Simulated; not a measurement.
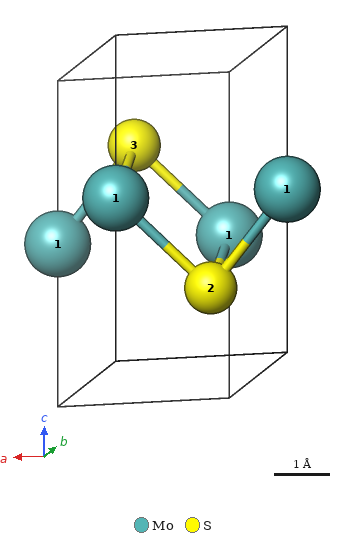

*The input geometry (ball-and-stick view of the cell of the calculation, seen at an oblique angle; atoms are numbered from 1 in the order of the input).*

Near neighbours in the crystal (not all of them lie inside the picture): Mo has 6 S at 2.42 Å; S has 3 Mo at 2.42 Å.

# Single-point calculation of MoS$_{2}$

The run: single-point calculation of MoS$_{2}$ (P-3m1, 3 atoms in the cell). Method and program: DFT, r2SCAN, dispersion d3bj, plane waves, PAW, no spin polarisation.

The structure derives from a Materials Project entry. Figures and captions count atoms from 1; the log counts them from 0 in places.

Log
```
Warning: the engine holds no damping parameters fitted to this dispersion correction and functional, so the run takes those fitted to r2scan beside the three-body term, which d3bj leaves out (hamiltonian.dispersion, under Limitations)
Engine: dft, aarch64-unknown-linux-gnu
Pseudopotentials: kind: paw
Pseudopotential: Mo, paw, valence charge 14, recommended cutoff 500 eV (meta_gga), Mo.paw
Pseudopotential: S, paw, valence charge 6, recommended cutoff 500 eV (meta_gga), S.paw
Functional definition: r2SCAN
  parameter k0 = 0.174
  parameter k1 = 0.065
  parameter a1 = 4.9479
  exchange = r2scan_x(k0 = k0, k1 = k1, a1 = a1)
  correlation = r2scan_c
Crystal: 3 atoms, lattice volume = 56.552 Å³
Basis set: ecut = 500 eV, 1421 PW (Γ), exchange–correlation on 96×96×192 points (64 copies of the dense FFT grid, shifted against one another)
Bands: 17, of which v1, the nominal top of the filled ones, is band 13 counted from 1 (12 counted from 0)
Symmetry: 12 space group operations
Space group: P-3m1 (ITA 164), of the structure as read, at distance tolerance 3.8e-5 Å
k-points: 266 of 2592
Non-local potential: Mo, projectors of the file, l = 0: 3, l = 1: 2, l = 2: 2, l = 3: 1
Non-local potential: S, projectors of the file, l = 0: 2, l = 1: 2, l = 2: 2
PAW form: soft (Blöchl's): semilocal exchange-correlation on the pseudo side does not see the compensation charge
PAW frozen core: Mo, regenerated for the run's functional (the file was generated under x = pbe(κ = 0.804, μ = 0.2195149727645171), c = pbe(β = 0.06672455060314922))
PAW frozen core: S, regenerated for the run's functional (the file was generated under x = pbe(κ = 0.804, μ = 0.2195149727645171), c = pbe(β = 0.06672455060314922))
PAW one-centre angular grid: Mo, 590 points (default); XC on 160 Gauss nodes
PAW one-centre angular grid: S, 302 points (default); XC on 160 Gauss nodes
Initial density: superposition of atomic densities (neutral atoms: chi_scale 0, normalization atom), corrected by the library's trained network
Initial wavefunctions: pseudopotential atomic-orbital guess
Functional: x = r2scan, c = r2scan; τ floored in thin density (d = 2e-4 eV/Å³)
SCF iter   1: F=—  HF=-6781.839915 eV  |F-HF|=—  |Δ(HF+E_count)|=         —  Δρ=1.19e-2  dr2=1.74e-1  dr2_τ=5.00e-2  ethr=1.77e-3  ⟨swp⟩=5.7  Hψ=24018  notcnv=0
preconditioner: auto → LDOS  [metal: Δε(μ)=0.008 eV  Ē_g=8.322 eV  σ=0.100 eV  W_gap=0.05  n_scr=10 (ndim 8)  ℏωp=20.9 eV  f_vac=0.023  D(μ)=1.22/eV (n_scr^D=2)  β→1.0]
SCF iter   2: F=—  HF=-6781.852653 eV  |F-HF|=—  |Δ(HF+E_count)|=   1.27e-2  Δρ=5.79e-3  dr2=4.87e-2  dr2_τ=1.11e-2  ethr=6.70e-4  ⟨swp⟩=2.9  Hψ=10657  notcnv=0  defer=3
SCF iter   3: F=—  HF=-6781.846754 eV  |F-HF|=—  |Δ(HF+E_count)|=   5.90e-3  Δρ=9.90e-4  dr2=1.45e-3  dr2_τ=3.84e-5  ethr=1.87e-4  ⟨swp⟩=2.0  Hψ=6139  notcnv=0  defer=3
SCF iter   4: F=—  HF=-6781.846775 eV  |F-HF|=—  |Δ(HF+E_count)|=   2.10e-5  Δρ=3.55e-4  dr2=7.07e-5  dr2_τ=9.41e-6  ethr=5.59e-6  ⟨swp⟩=2.0  Hψ=6404  notcnv=0  defer=3
SCF iter   5: F=—  HF=-6781.846776 eV  |F-HF|=—  |Δ(HF+E_count)|=   1.11e-6  Δρ=6.70e-5  dr2=1.95e-6  dr2_τ=3.88e-7  ethr=2.72e-7  ⟨swp⟩=2.0  Hψ=6968  notcnv=0  defer=3
SCF iter   6: F=—  HF=-6781.846777 eV  |F-HF|=—  |Δ(HF+E_count)|=   8.20e-7  Δρ=1.63e-5  dr2=1.32e-7  dr2_τ=1.37e-8  ethr=7.50e-9  ⟨swp⟩=2.0  Hψ=6970  notcnv=0  defer=3
SCF iter   7: F=-6781.846777 eV  HF=-6781.846777 eV  |F-HF|=6.58e-9  |Δ(HF+E_count)|=   2.28e-7  Δρ=4.61e-6  dr2=1.15e-8  dr2_τ=1.12e-9  ethr=3.85e-10  ⟨swp⟩=5.8  Hψ=19260  notcnv=0
SCF 1 converged in 7 iterations: F = -6781.846777 eV  dr2 = 1.15e-8
  greatest PAW one-centre occupation: 0.996 electrons in one spin orbital (limit 2), on the Mo atom at site 0 (counted from 0), in its partial waves of l = 0
SCF converged after 7 iterations
Free energy (F): -6781.846777 eV
Harris-Foulkes:  -6781.846777 eV  (|F-HF|=6.58e-9)
Internal energy: -6781.840707 eV  (E = F + TS)
E sigma→0 (E₀):  -6781.843742 eV
Entropy (-TS):   -0.006070 eV (-2.023 meV/atom)
Fermi energy:    10.180234 eV
--- Per-component energies (eV) ---
  E_band       = -196.288167
  E_kinetic    = 653.129050
  E_local      = -2055.527330  (includes V_loc(G=0)·N_el)
  E_nonlocal   = 198.752534
  E_hartree    = 790.207954
  E_xc         = -361.648184
  E_vxc        = -444.640801  (∫ρ·V_xc dr)
  E_paw        = -4435.840314  (= ΣΔE_a)
  E_vpaw       = -154.150304  (= ΣTr[D̂ρ^β])
  E_aug_tail   = 0.000008  (compensation charges beyond the density's cutoff)
  E_vtau       = 25.737261  (kinetic-family band-sum trace: ∫τ·v_τ [+ j·A + Jᵃ·Aᵃ] dr)
  E_ewald      = -1569.905062
  E_disp       = -0.568626  (pairwise vdW)
  E_core_change = -0.440737  (= ΣΔE_core)
  E_smearing   = -0.006070  (= −TS)
  E_closure    = -0.000000  (closes the sum)
  Σ components = -6781.846777   (vs F -6781.846777, Δ=0.00e0)
--- Forces (eV/Å), atoms counted from 1 ---
  atom   1  Mo    -0.00000000     0.00000000     0.00000000
  atom   2  S      0.00000000    -0.00000000    -0.00794867
  atom   3  S     -0.00000000     0.00000000     0.00794867
  max |Σ_I F_I| component: 4.63e-18 eV/Å
--- Stress (GPa, compression-positive) ---
       -1.647720       0.000000       0.000000
        0.000000      -1.647720      -0.000000
       -0.000000      -0.000000      -1.716014
  P = ⅓ Tr σ = -1.6705 GPa (-16.705 kbar)
--- Band table (eV; the first three rows and the last of 266) ---
  k-point 0: bands = ["-53.6819", "-26.9698", "-26.9320", "-26.9320", "-5.4317", "-3.9078", "3.1766", "5.8961", "5.8961", "8.1792", "9.0530", "9.1472", "9.1472", "9.7404", "9.7404", "13.4740", "13.4740"]
  k-point 1: bands = ["-53.6819", "-26.9698", "-26.9320", "-26.9320", "-5.4070", "-3.9508", "3.2768", "5.8977", "5.8977", "7.7911", "9.1462", "9.1462", "9.3493", "9.7289", "9.7289", "13.4997", "13.4997"]
  k-point 2: bands = ["-53.6819", "-26.9699", "-26.9320", "-26.9320", "-5.3417", "-4.0595", "3.5460", "5.9016", "5.9016", "7.1448", "9.1438", "9.1438", "9.7015", "9.7015", "9.7446", "13.5622", "13.5622"]
  k-point 265: bands = ["-53.6434", "-27.1709", "-27.1709", "-26.8890", "-3.2725", "-3.2725", "4.3514", "4.3514", "4.6993", "6.1078", "6.1078", "6.1492", "10.5341", "10.5341", "10.8512", "13.9440", "13.9440"]
```

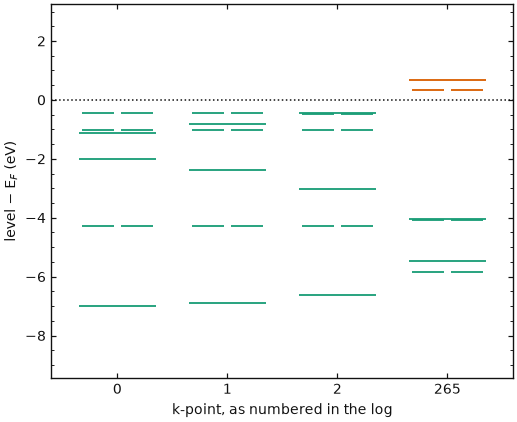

*Kohn–Sham levels near the Fermi level (dotted) at the few k-points that the log prints; levels within 0.02 eV of each other stand side by side.*

The system is metallic on the full mesh.

This output came from the following input.

Input file
```yaml
crystal:
  lattice:
    - [3.2262370446, 0.0, 0.0]
    - [-1.6131185223, 2.7940032393, 0.0]
    - [0.0, 0.0, 6.2737630921]
  atoms:
    - { symbol: Mo, position: [0.0, 0.0, 0.5] }
    - { symbol: S, position: [0.3333333333, 0.6666666667, 0.2533961961] }
    - { symbol: S, position: [0.6666666667, 0.3333333333, 0.7466038039] }
basis:
  ecutwfc: 500
kpoints:
  mp_grid: { grid: [18, 18, 8] }
hamiltonian:
  xc: r2scan
  dispersion: d3bj
scf:
  occupations: { method: gaussian, width: 0.1 }
output:
  forces: true
  eigenvalues: true
  stress: true
```

Command:
```bash
dft run input.yaml --threads 1 --pin off --max-ram 2560MiB --backend cpu --events-out ev --progress --plain --runs-dir out
```

Results in brief

| quantity | value |
| --- | --- |
| outcome | converged |
| space group (tolerance 0.01 Å) | P-3m1 (164) |
| electrons treated | 26 |
| free energy | −6781.8468 eV |
| Fermi energy | 10.180 eV |
| gap on the k-point mesh | none (metallic) |
| pressure | −1.67 GPa |
| largest force (length of the vector) | 0.008 eV/Å |
| hardware | 1 thread of Arm Neoverse V1, 24 GiB of memory available, shared host |
| wall time | 31 s |
| peak memory | 0.63 GiB |

Notes

Settings chosen away from the usual ones: hamiltonian.dispersion set to d3bj. Notes on the run: the dispersion correction has no parameters fitted for this combination and takes those fitted for r2SCAN with other terms.
